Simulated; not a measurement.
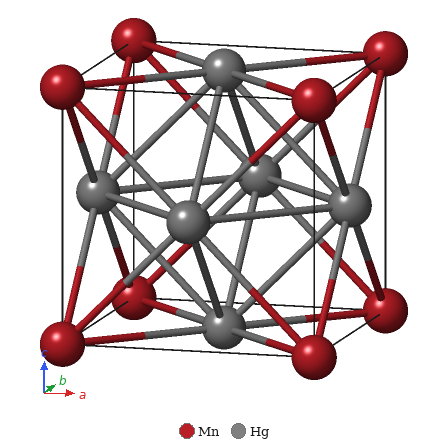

System: MnHg₃, space group Pm-3m (No. 221). The picture shows the cell.

The given structure:
```yaml
crystal:
  lattice:
    - [4.41785, 0.00000, 0.00000]
    - [0.00000, 4.41785, 0.00000]
    - [0.00000, 0.00000, 4.41785]
  atoms:
    - { symbol: Mn, position: [0.00000, 0.00000, 0.00000] }
    - { symbol: Hg, position: [0.50000, 0.00000, 0.50000] }
    - { symbol: Hg, position: [0.00000, 0.50000, 0.50000] }
    - { symbol: Hg, position: [0.50000, 0.50000, 0.00000] }
```

Computed with an electronic-structure code: several magnetic starts of one crystal ranked at fixed atoms, signs over the magnetic atoms (u up, d down), a propagation vector with a half doubling the cell with reversed moments; plane-wave DFT of a periodic cell. Level: r2SCAN.

cell charge 0 e; exact exchange fraction 0; dispersion correction none; potentials PAW default; wave cutoff 500 eV; k mesh 10x10x10; k shift none; occupation rule Gaussian; occupation width 0.1 eV.

The k mesh is that of the cell as given; doubled cells use half as many points along the doubled vectors; key: 1 = non-magnetic; 2 = ferromagnetic; 3 = antiferromagnetic doubled q=(0 0 1/2).

What does the calculation give for the energy above the lowest of each magnetic start?

Among these starts the lowest is no. 3; the next, no. 2, is 16 meV/atom higher.

| magnetic start | energy above the lowest (meV/atom) | largest site moment (μB) | final order |
| --- | --- | --- | --- |
| no. 1 | 817 | 0.000 | non-magnetic |
| no. 2 | 16 | 4.492 | ferromagnetic |
| no. 3 | 0 | 4.520 | antiferromagnetic |

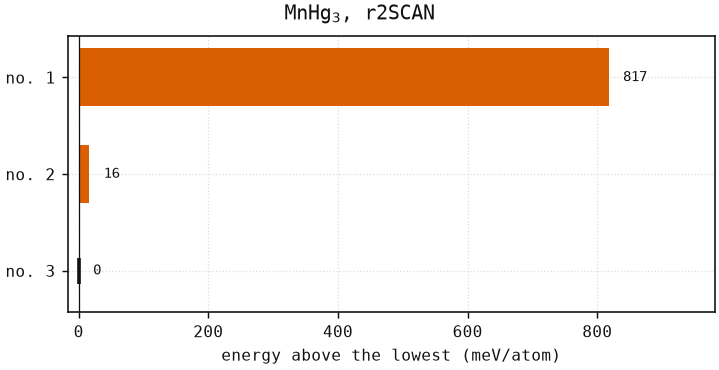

Note: not tested for a lower state; the state may not be the lowest.

Run times: 3 timed runs behind this (r2SCAN single point; inputs of 4 to 8 atoms) took 30 s to 3.3 min of wall time each, on one thread of Arm Neoverse V2. Launch command: `dft run input.yaml --threads 1 --pin off --max-ram 2560MiB --backend cpu --events-out ev --progress --plain --runs-dir out`. The hosts were shared, so the times are rough. The program was a development build.
